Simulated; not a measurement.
Run report: Si$_{15}$BO$_{32}$, single-point calculation (part 1 of 2)

Si$_{15}$BO$_{32}$ (defect cell, 48 atoms in the cell), computed with DFT PBE, scalar-relativistic, plane waves, PAW, spin-polarised.

The structure derives from an entry of the Crystallography Open Database.

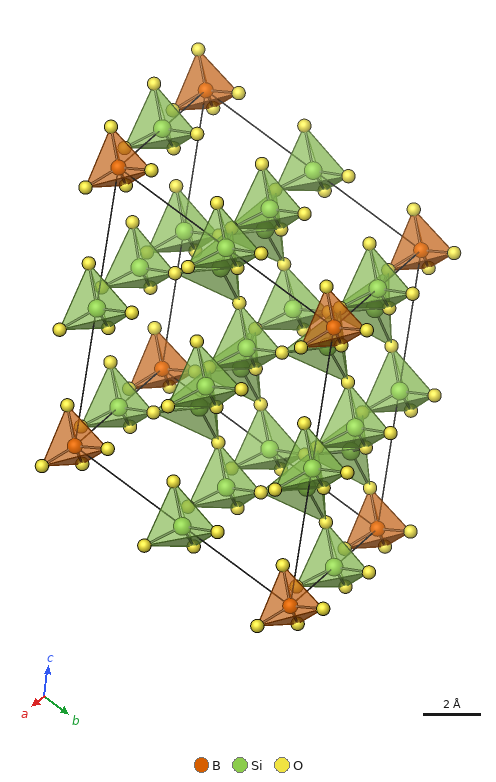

Fig. 1: The structure as given in the input (polyhedral view of the cell of the calculation, seen slightly off an axis; polyhedra are completed across the faces of the cell). An atom can appear more than once, as a periodic image.

## Input file
```yaml
crystal:
  lattice:
    - [9.4962, 0.0, 0.0]
    - [0.0, 9.4962, 0.0]
    - [-4.7481, -4.7481, 7.488]
  atoms:
    - { symbol: B, position: [-7.15621e-05, -1.10627e-05, -0.0001288182], spin: -0.01 }
    - { symbol: Si, position: [0.0003714485, 0.0026462138, 0.4958564254] }
    - { symbol: Si, position: [0.5064787764, -0.0003323887, 0.503820036] }
    - { symbol: Si, position: [0.5009547244, 0.0010556523, 0.0017886747] }
    - { symbol: Si, position: [-0.0025301827, 0.5046189394, 0.5038752917] }
    - { symbol: Si, position: [-0.0011457009, 0.4990203769, -0.0021923859] }
    - { symbol: Si, position: [0.4998664438, 0.5000638943, -0.0002230582] }
    - { symbol: Si, position: [0.4954987028, 0.4935045868, 0.4956716884] }
    - { symbol: Si, position: [0.116440716, 0.365006974, 0.2434872139] }
    - { symbol: Si, position: [0.1250406222, 0.3761900519, 0.7497092404] }
    - { symbol: Si, position: [0.6245701127, 0.3739339656, 0.7496378919] }
    - { symbol: Si, position: [0.6239491391, 0.3753209967, 0.2498668701] }
    - { symbol: Si, position: [0.12125553, 0.8836955425, 0.7562364893] }
    - { symbol: Si, position: [0.1270939719, 0.8787258507, 0.2435085839] }
    - { symbol: Si, position: [0.6260998833, 0.8748835259, 0.2498982996] }
    - { symbol: Si, position: [0.6349893388, 0.872859543, 0.7561087804] }
    - { symbol: O, position: [0.3065242142, 0.4851320508, 0.3637186618] }
    - { symbol: O, position: [0.3126779545, 0.5020307113, 0.8751323493] }
    - { symbol: O, position: [0.811380514, 0.5009916304, 0.8744571477] }
    - { symbol: O, position: [0.8101702672, 0.5039444435, 0.3766885112] }
    - { symbol: O, position: [0.3123627264, 1.0023415811, 0.8796104449], spin: 0.02 }
    - { symbol: O, position: [0.3180044893, 0.9979331857, 0.3781144511], spin: 0.01 }
    - { symbol: O, position: [0.8118825429, 1.0032270905, 0.3736617457] }
    - { symbol: O, position: [0.8277397122, 0.9886979722, 0.8814974891], spin: 0.15 }
    - { symbol: O, position: [0.1069308732, 0.1722153834, 0.1182844203], spin: 0.15 }
    - { symbol: O, position: [0.1267798195, 0.1899714501, 0.6227949564] }
    - { symbol: O, position: [0.6291787387, 0.1881670741, 0.6258525642] }
    - { symbol: O, position: [0.6263162049, 0.1885236934, 0.1251901324] }
    - { symbol: O, position: [0.1209251884, 0.6936237967, 0.6356647989] }
    - { symbol: O, position: [0.1223486408, 0.6876116646, 0.1201470387], spin: 0.02 }
    - { symbol: O, position: [0.6265586246, 0.6872314068, 0.1245631997] }
    - { symbol: O, position: [0.6194516876, 0.6819772868, 0.6213142704], spin: 0.01 }
    - { symbol: O, position: [0.0604468553, 0.3806839072, 0.3783952043], spin: 0.01 }
    - { symbol: O, position: [0.0628740539, 0.3737218039, 0.8743157223] }
    - { symbol: O, position: [0.5621712261, 0.3733895679, 0.8748828119] }
    - { symbol: O, position: [0.5620010243, 0.3707761513, 0.3736998001] }
    - { symbol: O, position: [0.0541151837, 0.8931223194, 0.8817576548], spin: 0.15 }
    - { symbol: O, position: [0.0576249728, 0.8791129056, 0.3641321395] }
    - { symbol: O, position: [0.5667685525, 0.8731944039, 0.376813583] }
    - { symbol: O, position: [0.5672483824, 0.8775763408, 0.87947635], spin: 0.02 }
    - { symbol: O, position: [-0.0023383389, 0.4325617509, 0.1199842648], spin: 0.02 }
    - { symbol: O, position: [-0.0032513015, 0.438273237, 0.6259805297] }
    - { symbol: O, position: [0.4960198297, 0.4333072547, 0.6227386655] }
    - { symbol: O, position: [0.4980524143, 0.4375781026, 0.1245250975] }
    - { symbol: O, position: [0.0020284902, 0.9399837332, 0.6216165007], spin: 0.01 }
    - { symbol: O, position: [0.0110569427, 0.9459477291, 0.1180496979], spin: 0.15 }
    - { symbol: O, position: [0.4990416706, 0.9369749448, 0.1251919044] }
    - { symbol: O, position: [0.5148558668, 0.9425817671, 0.6357278133] }
magnetization:
  spin_polarized: true
basis:
  ecutwfc: 420
  fft_grid_basis: typed
kpoints:
  mp_grid: { grid: [2, 2, 2] }
hamiltonian:
  xc: pbe
  pseudopotentials: { kind: paw }
scf:
  occupations: { method: gaussian, width: 0.05 }
  n_extra_bands: 18
output:
  forces: true
  stress: false
  eigenvalues: true
  bader: false
  write_density: false
  volumetric_format: npy
  populations: true
  band_densities:
    - { e_range: [-0.25, 0.25] }
    - { e_range: [-1.2, 0.0] }
    - { e_range: [0.0, 1.2] }
    - { e_range: [-0.04, 0.04] }
  dos:
    e_range: [-30, 8]
    de: 0.02
    method: { smearing: { sigma: 0.03, scheme: gaussian } }
    projected: { site_lists: { B: [B], O: [O], Si: [Si] } }
checkpoint:
  read: start.run
  write: ck
  compress: false
  write_wavefunctions: false
  write_every: 100000
```

Hardware: 4 threads of Intel Xeon (Sapphire Rapids), 32 GiB of memory available, shared host.

Launch command:
```bash
dft run input.yaml --threads 4 --pin off --max-ram 10240MiB --backend cpu --events-out ev --progress --plain --runs-dir out
```

## What the program printed
```
Warning: the band count 146 (scf.n_extra_bands) hosts the net moment |M| = 0.7100 μB (N_el = 255) but caps the reachable moment at 2·n_bands − N_el = 37.0000 μB, below the 176 bands that the automatic rule leaves for it — a moment growing past the seed, or the majority channel's smearing tail, pins there with fewer empty majority states than that count leaves; raise or omit scf.n_extra_bands unless the cap is intended
Warning: checkpoint.read: spin seed differs: saved 0203f6cfa5a1…, current a56fc607f7e6…; the loaded state replaces the seed-built initial guess (but the starting_ns of a DFT+U solve that opens without the state's occupation matrices), so the run may converge into the producing seed's basin, or, where the symmetry group that follows from this deck's starting moments and starting_ns does not hold the saved magnetisation, lose that magnetisation at its first build. Where atoms have moved since the state was saved, this difference can also decide whether moments are moved with them. A self-consistent run of this deck without the state starts from its starting moments and, under a DFT+U term, its starting_ns
scf.n_extra_bands = 18 over 128 filled bands (N_el = 255.0): the run solves 146 bands
Engine: dft, x86_64-unknown-linux-gnu
Pseudopotentials: kind: paw
Pseudopotential: B, paw, valence charge 3, recommended cutoff 420 eV (normal), B.paw
Pseudopotential: Si, paw, valence charge 4, recommended cutoff 420 eV (normal), Si.paw
Pseudopotential: O, paw, valence charge 6, recommended cutoff 420 eV (normal), O.paw
Functional definition: PBE
  parameter kappa = 0.804
  parameter beta = 0.06672455060314922
  exchange = pbe_x(kappa = kappa, mu = beta*pi^2/3)
  correlation = pbe_c(beta = beta)
Crystal: 48 atoms, lattice volume = 675.251 Å³
Basis set: ecut = 420 eV, 13185 PW (Γ), exchange–correlation on 128×128×144 points (8 copies of the dense FFT grid, shifted against one another)
Bands: 146, of which v1, the nominal top of the filled ones, is band 128 counted from 1 (127 counted from 0)
Symmetry: 1 space group operations
Space group: P1 (ITA 1), of the structure as read, at distance tolerance 8.8e-5 Å
Magnetic group: BNS 1.1 (UNI 1), of the structure as read, at distance tolerance 8.8e-5 Å
k-points: 8
Non-local potential: B, projectors of the file, l = 0: 2, l = 1: 2, l = 2: 1
Non-local potential: Si, projectors of the file, l = 0: 2, l = 1: 2, l = 2: 2
Non-local potential: O, projectors of the file, l = 0: 2, l = 1: 2, l = 2: 1
PAW form: soft (Blöchl's): semilocal exchange-correlation on the pseudo side does not see the compensation charge
PAW one-centre angular grid: B, 110 points (default); XC on 64 Gauss nodes
PAW one-centre angular grid: Si, 110 points (default); XC on 64 Gauss nodes
PAW one-centre angular grid: O, 110 points (default); XC on 64 Gauss nodes
Initial density: read from a saved state, or passed on in memory by an earlier SCF of this step, an earlier step, the calling program or the single point that the run made first
Stability of the state it starts from, as read at its close in the collinear treatment: not read negative (Ritz values of 1 − χ₀K, real part plus size of imaginary part, from 1.0 to 1.3, by its mixing steps under no symmetry); its run was given moments
Starting moments: Σ|m| = 0.73 μB on 13 of 48 sites; this step starts from the density that it was given
Initial wavefunctions: pseudopotential atomic-orbital guess
Functional: x = pbe(κ = 0.804, μ = 0.2195149727645171), c = pbe(β = 0.06672455060314922)
iter 1 solved again at ethr=3.79e-8 eV; its pass at ethr=3.10e-3 eV (dr2=9.67e-5 eV) is discarded
SCF iter   1: F=—  HF=-27901.069120 eV  |F-HF|=—  |Δ(HF+E_count)|=         —  Δρ=1.48e-7 (↑1.33e-7 ↓1.48e-7)  dr2=8.82e-10  dr2_m=5.94e-12  M=1.000 μB ∫|m|=1.069 μB  β_m=0.30  ethr=3.79e-8  ⟨swp⟩=4.2  Hψ=21337  notcnv=0
eigensolver tolerance schedule: the retry pair's looser diagonalisation over-reported the residual by 109613.42 of it (diagonalisation noise at an unbounded share of the residual, at the tolerance the schedule requests for it); recorded, not acted on — ethr = c·dr2/N_el stays at c = 1.0e-1
preconditioner: auto → none  [metal: Δε(μ)=0.002 eV  Ē_g=15.234 eV  σ=0.050 eV  W_gap=0.02  n_scr=144 (ndim 8)  ℏωp=22.8 eV  f_vac=0.210  D(μ)=22.24/eV (n_scr^D=168)]
SCF iter   2: F=-27901.069120 eV  HF=-27901.069120 eV  |F-HF|=1.16e-10  |Δ(HF+E_count)|=   3.88e-9  Δρ=1.27e-7 (↑7.04e-8 ↓1.27e-7)  dr2=3.14e-10  dr2_m=1.67e-11  M=1.000 μB ∫|m|=1.069 μB  ethr=1.00e-12  ⟨swp⟩=11.6  Hψ=10563  notcnv=0
SCF 1 converged in 2 iterations: F = -27901.069120 eV  dr2 = 3.14e-10
  greatest PAW one-centre occupation: 0.864 electrons in one spin orbital (limit 2), on the O atom at site 45 (counted from 0), in its partial waves of l = 0
SCF converged after 2 iterations
Magnetization: 1.0000 μB (128.0000 up, 127.0000 down)
Absolute magnetization: 1.0694 μB (∫|ρ↑−ρ↓|, with the PAW one-centre terms)
Spin contamination: 0.0015 ħ² per cell (⟨S²⟩ above its minimum at these occupations)
Per-site moments (μB) at R_I (Å): [(-0.005672311041218723, 0.6040078401034312), (0.0001541661844121666, 0.6701931288169292), (0.0001563930788251219, 0.6701989730842849), (-2.3196743883790188e-5, 0.6709323186705176), (0.00015871268560870014, 0.6701539506338433), (-2.3030555509015108e-5, 0.6709327422961968), (-6.314404840066696e-7, 0.6714820323947902), (0.00015522504249155112, 0.670202181182981), (-0.00045858522433087746, 0.6697879441892169), (1.3165341141861982e-5, 0.6704474032954807), (1.3050494028252035e-5, 0.6704513446756626), (1.314614721375575e-5, 0.6704470310636005), (-0.00046064308834980637, 0.6698267606305857), (-0.0004613607887362295, 0.6698112612358934), (1.3102422197336984e-5, 0.6704285107713315), (-0.0004620588951559906, 0.6697730163235696), (0.0043285555471718916, 0.670202181182981), (0.00013960742353709483, 0.6713463444810633), (0.0003818719308682667, 0.6709327422961968), (0.0003871308275751856, 0.6707435922886936), (0.016225761502079234, 0.6719899160524689), (0.006738457218359993, 0.6698112612358934), (0.00022836483368921364, 0.6704285107713315), (0.14535946849915518, 0.6040078401034312), (0.1458953411429137, 0.6040116933344766), (0.00039241264575048626, 0.6707482336145336), (0.00023331300442228323, 0.6704513446756626), (0.00038433779055183244, 0.6709531018556081), (0.0042545625717807225, 0.6701539506338433), (0.016109035450254782, 0.6719612951735214), (0.00014021290780246375, 0.6713533773687873), (0.0067386090919225395, 0.6697730163235696), (0.006844862154248827, 0.6697879441892169), (0.00038066036852344424, 0.6709499280406571), (0.00014029435838131462, 0.6713564338913268), (0.00023827695630574102, 0.6704470310636005), (0.14556812736910194, 0.6041117249474579), (0.004242348713873765, 0.6701931288169292), (0.0003951034931355149, 0.6707370024242076), (0.01610565498104213, 0.6719943132690573), (0.015971637505247743, 0.6719816043842096), (0.00023040382961563366, 0.6704474032954807), (0.00039253853862011227, 0.6707313869422528), (0.00014043907850764113, 0.6713474205639133), (0.006637591360161218, 0.6698267606305857), (0.1456914037960654, 0.6040915301366278), (0.0003845017261939981, 0.6709323186705176), (0.004269489674317573, 0.6701989730842849)]
Free energy (F): -27901.069120 eV
Harris-Foulkes:  -27901.069120 eV  (|F-HF|=1.16e-10)
Internal energy: -27901.041324 eV  (E = F + TS)
E sigma→0 (E₀):  -27901.055222 eV
Entropy (-TS):   -0.027796 eV (-0.579 meV/atom)
Fermi energy:    1.535958 eV
--- Per-component energies (eV) ---
  E_band       = -1397.871918
  E_kinetic    = 6422.008204
  E_local      = -17648.485265  (includes V_loc(G=0)·N_el)
  E_nonlocal   = 1908.027737
  E_hartree    = 6458.296981
  E_xc         = -3238.936587
  E_vxc        = -3776.396894  (∫ρ·V_xc dr)
  E_paw        = -12860.408253  (= ΣΔE_a)
  E_vpaw       = -1219.702234  (= ΣTr[D̂ρ^β])
  E_aug_tail   = 0.082592  (compensation charges beyond the density's cutoff)
  E_ewald      = -8941.626734
  E_smearing   = -0.027796  (= −TS)
  E_closure    = -0.000000  (closes the sum)
  Σ components = -27901.069120   (vs F -27901.069120, Δ=0.00e0)
```

Run time: the run behind this (48 atoms in its input, 2 SCF iterations) took 26 s of wall time on 4 threads of Intel Xeon Platinum 8488C (Sapphire Rapids). The machine was shared with other jobs. The program was a development build.
